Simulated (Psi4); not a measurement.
**OH (SMILES [OH]) at UB2PLYP/def2-TZVP (density fitting, density fitting for correlation, sweep point 4)**

What is the vertical electron affinity of OH at UB2PLYP/def2-TZVP (density fitting, density fitting for correlation, sweep point 4)? 

The calculation is run with Psi4 1.11.

4 further runs of the same task are left out: 4 set aside as unsound or not needed.

**Experimental background.**

The best established values for the free radical concern the A ²Σ⁺–X ²Π transition. Comb-referenced laser-induced fluorescence on a cold molecular beam puts the v = 0 origin of A at 971954529.2 MHz for ¹⁶OH and at 973940524.8 MHz for ¹⁶OD, the latter with errors of 0.021 and 0.062 MHz [1]. These are origins of an effective Hamiltonian written in N². The stretch is softer in A than in X, so zero-point energy lowers the origin by roughly 280 cm⁻¹ in OH and 200 cm⁻¹ in OD relative to the difference between the potential minima.

For OD, a fit to earlier term values gives 32528.873 cm⁻¹, counted from the lowest X level [2]. This is about 42 cm⁻¹ above the beam value because the zero of energy differs.

The rotational constants of A (v = 0) are 508601.5809 ± 0.0053 MHz for OH and 271124.841 ± 0.013 MHz for OD [1]. For X (v = 0), a global fit from earlier work gives 555661.4693 and 296158.6891 MHz [1], while another set based on earlier data has 18.5504 and 9.8831 cm⁻¹ [2]. The two OH values differ by about 0.016 cm⁻¹, probably through the form of the Hamiltonian. The spin-orbit constant of X in OH, also from earlier data, is −139.0746 cm⁻¹ [2].

Hyperfine constants of A (v = 0) come from fits that join the beam lines to earlier splittings. For the proton, b_F is 772.077 ± 0.026 MHz and c is 161.732 ± 0.068 MHz; for the deuteron they are 118.468 ± 0.020 and 24.863 ± 0.056 MHz, with eQq₀ = 0.277 ± 0.026 MHz [1]. The ratios of H to D, near 6.5, are those expected from the nuclear moments.

The D ²Σ⁻ state was measured by vacuum-ultraviolet Fourier-transform absorption in discharges through water vapour and helium. Counted from the lowest X level, its v = 0 and v = 1 origins are 81798.3457 ± 0.0084 and 84361.745 ± 0.033 cm⁻¹ in OH, and 81904.8700 ± 0.0092 and 83813.5024 ± 0.0059 cm⁻¹ in OD [2]. The vibrational intervals are thus 2563.40 and 1908.63 cm⁻¹. In OD, B is 8.22893 ± 0.00045 cm⁻¹ for v = 0 and 8.0568 ± 0.0059 cm⁻¹ for v = 1 [2].

Matrix values are less direct. The OH stretch lies at 3548.5 cm⁻¹ in irradiated, carbon-doped solid argon at 10 K [4]. A harmonic frequency for the free radical should be roughly 190 cm⁻¹ higher, mostly through anharmonicity, with some 20 cm⁻¹ due to the matrix. In solid neon at 7 K, OH from photolysed trace water shows sharp lines at 308 and 283 nm [3], which match the 0–0 and 1–0 bands of A–X.

The most doubtful value for structural comparison is B = 15.201 ± 0.014 cm⁻¹ for D (v = 0) in OH, a locally perturbed level fitted with higher-order terms [2]. It is about two per cent below what mass scaling from OD gives.

Sources

[1] "Precision spectra of $A\, ^2\Sigma^+,v'=0 \leftarrow X\, ^2\Pi_{3/2},v''=0,J''=3/2$ transitions in $^{16}$OH and $^{16}$OD" (2018, arXiv:1805.10194)
[2] "High-resolution one-photon absorption spectroscopy of the $D\,{}^2\Sigma^- \leftarrow X\,{}^2\Pi$ system of radical OH and OD" (2017, arXiv:1709.02509)
[3] "Can neutral and ionized PAHs be carriers of the UV extinction bump and the diffuse interstellar bands?" (2011, arXiv:1108.2972)
[4] "Laboratory experiments on the low temperature formation of carbonaceous grains in the ISM" (2017, arXiv:1710.08445)

This is context; the session makes no direct comparison.

## Step 1: The structure to begin with

OH has 2 atoms, charge 0, and is taken as a doublet. As SMILES, `[OH]`. Geometry: relaxed at GFN2-xTB.

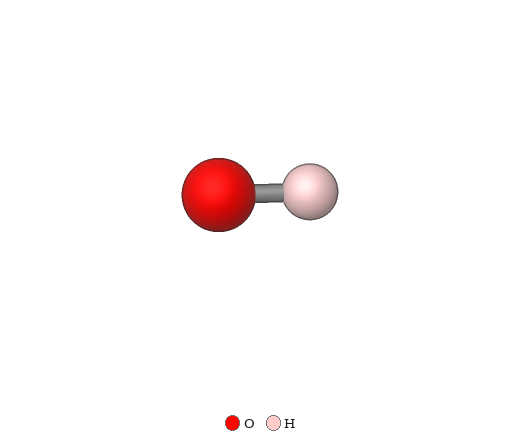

Viewed from a chosen angle; oxygen red, hydrogen pink.

## Step 2: A single-point energy at UB2PLYP/def2-TZVP (density fitting, density fitting for correlation, sweep point 4)

The input, calc.dat:

```
memory 1.6 GB

molecule m {
  0 2
  O      0.411770    -0.131830     0.212430
  H     -0.411770     0.131830    -0.212430
  symmetry c1
}

set {
  reference            uks
  puream               true
  scf_type             df
  num_frozen_docc      1
  dft_radial_points    50
  dft_spherical_points 194
  maxiter              150
}

E, wfn = energy('b2plyp/def2-TZVP', return_wfn=True)
```

The run is started by

```
$ psi4 -i calc.dat -o calc.out -n 1
```

calc.out:

```text
Psi4 1.11 release

   => Loading Basis Set <=

    Name: DEF2-TZVP
    Role: ORBITAL
    Keyword: BASIS

         ---------------------------------------------------------
                                   SCF
                              UKS Reference
                        1 Threads,   1525 MiB Core
         ---------------------------------------------------------

  ==> Geometry <==

    Molecular point group: c1
    Full point group: C_inf_v

    Geometry (in Angstrom), charge = 0, multiplicity = 2:

       Center              X                  Y                   Z               Mass
    ------------   -----------------  -----------------  -----------------  -----------------
         O           -0.000000000000     0.000000000000     0.057107947360    15.994914619570
         H            0.000000000000    -0.000000000000    -0.906344566675     1.007825032230

  Running in c1 symmetry.

  Rotational constants: A = ************  B =     19.15524  C =     19.15524 [cm^-1]
  Rotational constants: A = ************  B = 574259.79068  C = 574259.79068 [MHz]
  Nuclear repulsion =    4.394007617076014

  Charge       = 0
  Multiplicity = 2
  Electrons    = 9
  Nalpha       = 5
  Nbeta        = 4

  ==> Algorithm <==

  SCF Algorithm Type is DF.
  DIIS enabled.
  MOM disabled.
  Fractional occupation disabled.
  Guess Type is SAD.
  Energy threshold   = 1.00e-06
  Density threshold  = 1.00e-06
  Integral threshold = 1.00e-12

  ==> Primary Basis <==

  Basis Set: DEF2-TZVP
    Blend: DEF2-TZVP
    Number of shells: 15
    Number of basis functions: 37
    Number of Cartesian functions: 42
    Spherical Harmonics?: true
    Max angular momentum: 3

  ==> DFT Potential <==

   => LibXC <=

    Version 7.1.2

   => Composite Functional: B2PLYP <=

    B2PLYP Double Hybrid Exchange-Correlation Functional

    Deriv               =              1
    GGA                 =           TRUE
    Meta                =          FALSE

    Exchange Hybrid     =           TRUE
    MP2 Hybrid          =           TRUE

   => Exchange Functionals <=

    0.4700     XC_GGA_X_B88

   => Exact (HF) Exchange <=

    0.5300               HF

   => Correlation Functionals <=

    0.7300     XC_GGA_C_LYP

   => MP2 Correlation <=

    0.2700       MP2

   => LibXC Density Thresholds  <==

    XC_GGA_C_LYP:  1.00E-14
    XC_GGA_X_B88:  1.00E-15

   => Molecular Quadrature <=

    Radial Scheme          =       TREUTLER
    Pruning Scheme         =           NONE
    Nuclear Scheme         =       TREUTLER

    Blocking Scheme        =         OCTREE
    BS radius alpha        =              1
    Pruning alpha          =              1
    Radial Points          =             50
    Spherical Points       =            194
    Total Points           =          19176
    Total Blocks           =            183
    Max Points             =            254
    Max Functions          =             37
    Weights Tolerance      =       1.00E-15

   => Loading Basis Set <=

    Name: (DEF2-TZVP AUX)
    Role: JKFIT
    Keyword: DF_BASIS_SCF

  ==> Integral Setup <==

  DFHelper Memory: AOs need 0.001 GiB; user supplied 1.098 GiB.
  SCF_SUBTYPE=INCORE selected. In-core MEM_DF algorithm will be used.
  Using in-core AOs.

  ==> MemDFJK: Density-Fitted J/K Matrices <==

    J tasked:                   Yes
    K tasked:                   Yes
    wK tasked:                   No
    Memory [MiB]:              1123
    Algorithm:                 Core
    Schwarz Cutoff:           1E-12
    Mask sparsity (%):       0.0000
    Fitting Condition:        1E-10

   => Auxiliary Basis Set <=

  Basis Set: (DEF2-TZVP AUX)
    Blend: DEF2-UNIVERSAL-JKFIT
    Number of shells: 31
    Number of basis functions: 95
    Number of Cartesian functions: 113
    Spherical Harmonics?: true
    Max angular momentum: 4

  Cached 100.0% of DFT collocation blocks in 0.020 [GiB].

  Minimum eigenvalue in the overlap matrix is 1.0209616250E-02.
  Reciprocal condition number of the overlap matrix is 2.4290259850E-03.
    Using symmetric orthogonalization.

  ==> Pre-Iterations <==

  SCF Guess: Superposition of Atomic Densities via on-the-fly atomic UHF (no occupation information).

   -------------------------
    Irrep   Nso     Nmo
   -------------------------
     A         37      37
   -------------------------
    Total      37      37
   -------------------------

  ==> Iterations <==

                           Total Energy        Delta E     RMS |[F,P]|

   @DF-UKS iter SAD:   -75.10285395007864   -7.51029e+01   0.00000e+00
   @DF-UKS iter   1:   -75.62177818641415   -5.18924e-01   7.83000e-03 ADIIS/DIIS
   @DF-UKS iter   2:   -75.63436326581117   -1.25851e-02   6.48867e-03 ADIIS/DIIS
   @DF-UKS iter   3:   -75.65372949243275   -1.93662e-02   5.00652e-04 ADIIS/DIIS
   @DF-UKS iter   4:   -75.65392132714470   -1.91835e-04   1.11045e-04 ADIIS/DIIS
   @DF-UKS iter   5:   -75.65393610907216   -1.47819e-05   4.09248e-05 DIIS
   @DF-UKS iter   6:   -75.65393922964044   -3.12057e-06   1.14973e-05 DIIS
   @DF-UKS iter   7:   -75.65393954550088   -3.15860e-07   2.47964e-06 DIIS
   @DF-UKS iter   8:   -75.65393956037823   -1.48774e-08   4.05970e-07 DIIS
  Energy and wave function converged.

  ==> Post-Iterations <==

   Electrons on quadrature grid:
      Nalpha   =    4.9999999680 ; deviation = -3.205e-08
      Nbeta    =    4.0000001291 ; deviation = 1.291e-07
      Ntotal   =    9.0000000970 ; deviation = 9.703e-08

   @Spin Contamination Metric:   3.527975522E-03
   @S^2 Expected:                7.500000000E-01
   @S^2 Observed:                7.535279755E-01
   @S   Expected:                5.000000000E-01
   @S   Observed:                5.000000000E-01

    Orbital Energies [Eh]
    ---------------------

    Alpha Occupied:

       1A    -19.799846     2A     -1.174939     3A     -0.566454
       4A     -0.518634     5A     -0.436708

    Alpha Virtual:

       6A      0.068756     7A      0.444287     8A      0.449966
       9A      0.474098    10A      0.481065    11A      0.622501
      12A      1.288876    13A      1.319705    14A      1.526366
      15A      1.528600    16A      1.668409    17A      2.153070
      18A      2.182065    19A      2.225144    20A      2.631840
      21A      2.672665    22A      2.694426    23A      2.807423
      24A      3.810916    25A      5.234652    26A      5.234938
      27A      5.247590    28A      5.247988    29A      5.493196
      30A      5.545897    31A      6.268365    32A      6.321029
      33A      6.337470    34A      6.446838    35A      6.508454
      36A      7.085638    37A     43.633111

    Beta Occupied:

       1A    -19.769114     2A     -1.071572     3A     -0.534195
       4A     -0.403914

    Beta Virtual:

       5A     -0.060606     6A      0.074660     7A      0.450433
       8A      0.486723     9A      0.490147    10A      0.534814
      11A      0.638798    12A      1.320961    13A      1.333786
      14A      1.592042    15A      1.594255    16A      1.680478
      17A      2.183876    18A      2.186966    19A      2.232432
      20A      2.685676    21A      2.713984    22A      2.755239
      23A      2.848401    24A      3.831106    25A      5.278666
      26A      5.281108    27A      5.312807    28A      5.314473
      29A      5.552008    30A      5.554253    31A      6.321698
      32A      6.415253    33A      6.424668    34A      6.523071
      35A      6.539460    36A      7.108628    37A     43.656529

    Final Occupation by Irrep:
              A
    DOCC [     4 ]
    SOCC [     1 ]
    NA   [     5 ]
    NB   [     4 ]

  @DF-UKS Final Energy:   -75.65393956037823

   => Energetics <=

    Nuclear Repulsion Energy =              4.3940076170760136
    One-Electron Energy =                -112.7557592094034931
    Two-Electron Energy =                  36.9659227434651072
    DFT Exchange-Correlation Energy =      -4.2581107115158536
    Empirical Dispersion Energy =           0.0000000000000000
    VV10 Nonlocal Energy =                  0.0000000000000000
    Total Energy =                        -75.6539395603782339

  UHF NO Occupations:
  HONO-2 :    3  A 1.9996229
  HONO-1 :    4  A 1.9988766
  HONO-0 :    5  A 1.0000000
  LUNO+0 :    6  A 0.0011234
  LUNO+1 :    7  A 0.0003771
  LUNO+2 :    8  A 0.0002636
  LUNO+3 :    9  A 0.0000006

Computation Completed

Properties will be evaluated at   0.000000,   0.000000,   0.000000 [a0]

Properties computed using the SCF density matrix

 Multipole Moments:

 ------------------------------------------------------------------------------------
     Multipole            Electronic (a.u.)      Nuclear  (a.u.)        Total (a.u.)
 ------------------------------------------------------------------------------------

 L = 1.  Multiply by 2.5417464519 to convert [e a0] to [Debye]
 Dipole X            :         -0.0000000            0.0000000           -0.0000000
 Dipole Y            :         -0.0000000           -0.0000000           -0.0000000
 Dipole Z            :          0.1398734           -0.8493960           -0.7095225
 Magnitude           :                                                    0.7095225

 ------------------------------------------------------------------------------------

	total time  =          1 seconds =       0.02 minutes

   => Loading Basis Set <=

    Name: (DEF2-TZVP AUX)
    Role: RIFIT
    Keyword: DF_BASIS_MP2

	 --------------------------------------------------------
	                          DF-MP2
	      2nd-Order Density-Fitted Moller-Plesset Theory
	              UMP2 Wavefunction,   1 Threads

	 --------------------------------------------------------

	 --------------------------------------------------------
	                 NBF =    37, NAUX =    91
	 --------------------------------------------------------
	   CLASS    FOCC     OCC    AOCC    AVIR     VIR    FVIR
	   ALPHA       1       5       4      32      32       0
	    BETA       1       4       3      33      33       0
	 --------------------------------------------------------

	-----------------------------------------------------------
	 ==================> DF-MP2 Energies <====================
	-----------------------------------------------------------
	 Reference Energy          =     -75.6539395603782339 [Eh]
	 Singles Energy            =      -0.0000000000000000 [Eh]
	 Same-Spin Energy          =      -0.0544387959103358 [Eh]
	 Opposite-Spin Energy      =      -0.1761669248625093 [Eh]
	 Correlation Energy        =      -0.2306057207728451 [Eh]
	 Total Energy              =     -75.8845452811510768 [Eh]
	-----------------------------------------------------------
	 ================> DF-SCS-MP2 Energies <==================
	-----------------------------------------------------------
	 SCS Same-Spin Scale       =       0.3333333333333333 [-]
	 SCS Opposite-Spin Scale   =       1.2000000000000000 [-]
	 SCS Same-Spin Energy      =      -0.0181462653034453 [Eh]
	 SCS Opposite-Spin Energy  =      -0.2114003098350112 [Eh]
	 SCS Correlation Energy    =      -0.2295465751384564 [Eh]
	 SCS Total Energy          =     -75.8834861355166908 [Eh]
	-----------------------------------------------------------

    B2PLYP Energy Summary
    ---------------------
    DFT Reference Energy                  =   -75.6539395603782339
    Scaled MP2 Correlation                =    -0.0622635446086682
    @Final double-hybrid DFT total energy =   -75.7162031049869029

	total time  =          0 seconds =       0.00 minutes

    Psi4 run time: 0:00:00.60
```

Run time: 1.3 s. Hardware: 1 thread of AMD EPYC 9R45 (Zen 5), shared host; peak memory 0.21 GiB.

[end of part 1 of 2]
